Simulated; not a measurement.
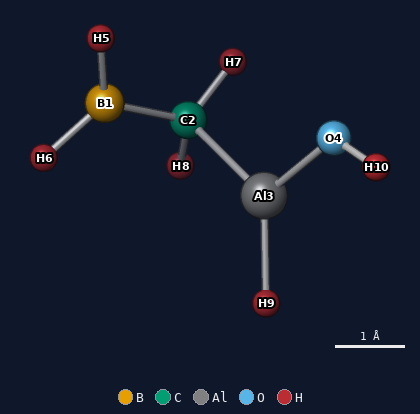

*The structure as given in the input (ball-and-stick view, seen at a tilt; atoms are numbered from 1 in the order of the input). Sticks mark near contacts.*

**Single-point calculation, with input and output: CH6AlBO (charge −2)**

The run: single-point calculation of CH6AlBO, charge −2. Method and program: RKS r2SCAN50/pcseg-2.

Some settings of this run were made unusual or wrong on purpose. The geometry comes from this level: PBE0-D4/def2-TZVP. Figures and captions count atoms from 1; the log counts them from 0 in places.

Input:
```yaml
crystal:
  periodic: [false, false, false]
  atoms:
    - {symbol: B, position_ang: [-1.394112, 0.683901, -0.539634]}
    - {symbol: C, position_ang: [-0.813935, -0.669113, -0.207340]}
    - {symbol: Al, position_ang: [0.885941, -0.185914, 0.669850]}
    - {symbol: O, position_ang: [2.218123, 0.022580, -0.354049]}
    - {symbol: H, position_ang: [-1.150022, 1.217716, -1.585115]}
    - {symbol: H, position_ang: [-2.030985, 1.292123, 0.277815]}
    - {symbol: H, position_ang: [-0.478484, -1.293806, -1.040216]}
    - {symbol: H, position_ang: [-1.305069, -1.241905, 0.586087]}
    - {symbol: H, position_ang: [1.049201, -0.087069, 2.239768]}
    - {symbol: H, position_ang: [3.102343, 0.210287, -0.044166]}
basis:
  gaussian: {orbitals: pcseg-2}
total_charge: -2
hamiltonian: {xc: {name: r2SCAN50}}
scf: {lower_state_search: off}
output: {forces: true}
```

Machine: 2 threads of Arm Neoverse V2, 23 GiB of memory available, shared host.

Command:
```bash
dft run in.yaml --threads 2 --pin off --events-out ev --progress --plain --max-ram 4352MiB
```

Log:
```
Functional definition: r2SCAN50
  name "r2SCAN50"
  cite "Bursch, Neugebauer, Ehlert & Grimme, J. Chem. Phys. 156, 134105 (2022) doi:10.1063/5.0086040"
  cite "Furness, Kaplan, Ning, Perdew & Sun, J. Phys. Chem. Lett. 11, 8208 (2020) doi:10.1021/acs.jpclett.0c02405"
  cite "Furness, Kaplan, Ning, Perdew & Sun, J. Phys. Chem. Lett. 11, 9248 (2020) doi:10.1021/acs.jpclett.0c03077"
  parent r2scan
  parameter a = 0.5
  parameter k0 = 0.174
  parameter k1 = 0.065
  parameter a1 = 4.9479
  exchange = (1 - a)*r2scan_x(k0 = k0, k1 = k1, a1 = a1) + a*exact_x
  correlation = r2scan_c
these checks for a lower state are left out or cut short: stability, starts, cluster_reference, orbital_swaps, neighbouring_geometries, increment
1180 factors; their error is unknown
mean field evaluation 1: about -10443.5664 eV, gradient 3.4e1 eV
mean field evaluation 2: about -10435.4309 eV, gradient 5.6e1 eV
mean field evaluation 4: about -10448.6377 eV, gradient 4.4e0 eV
mean field evaluation 8: about -10448.7299 eV, gradient 1.2e-1 eV
mean field evaluation 16: about -10448.8391 eV, gradient 2.7e-2 eV
mean field evaluation 32: about -10448.8392 eV, gradient 4.6e-6 eV
mean field -10448.83916130 eV, -383.9877567000 hartree, gradient 4.6e-6 eV, S^2 0.000000; 0 other end points of the search recorded, 0 dependent functions left out
the calculation of the forces begins
reference -10448.83917105 eV, -383.9877570584 hartree; 20, 20 occupied and 188, 188 virtual orbitals, 1180 factors
Total energy: -10448.83917105 eV, -383.9877570584 hartree
Atom 0 at    -1.394112     0.683901    -0.539634 Å, force     0.401879     1.053080     0.414438 eV/Å
Atom 1 at    -0.813935    -0.669113    -0.207340 Å, force    -0.102068    -1.841517    -0.005122 eV/Å
Atom 2 at     0.885941    -0.185914     0.669850 Å, force    -0.926385     0.084889     0.662968 eV/Å
Atom 3 at     2.218123     0.022580    -0.354049 Å, force     2.267483     0.346657    -0.807297 eV/Å
Atom 4 at    -1.150022     1.217716    -1.585115 Å, force     0.022374     0.193869    -0.254561 eV/Å
Atom 5 at    -2.030985     1.292123     0.277815 Å, force    -0.357020     0.059384     0.012895 eV/Å
Atom 6 at    -0.478484    -1.293806    -1.040216 Å, force    -0.475847    -0.034943     0.355696 eV/Å
Atom 7 at    -1.305069    -1.241905     0.586087 Å, force     0.038278    -0.015037    -0.627548 eV/Å
Atom 8 at     1.049201    -0.087069     2.239768 Å, force     0.138046     0.276340     0.385785 eV/Å
Atom 9 at     3.102343     0.210287    -0.044166 Å, force    -1.006741    -0.122722    -0.137254 eV/Å
Dipole moment:     0.735808    -0.532552    -0.449339 e Å
Checks for a lower state left out: stability, starts, cluster_reference, orbital_swaps, neighbouring_geometries, increment
```

What the run reported:

| quantity | value |
| --- | --- |
| outcome | converged |
| total energy | −10448.8392 eV |
| largest force (length of the vector) | 2.432 eV/Å |
| wall time | 6.5 s (CPU time 12 s) |
| peak memory | 0.43 GiB |

This input holds a deliberate fault: charge. The run converged all the same; its numbers are those of the faulty input and shouldn't be used.
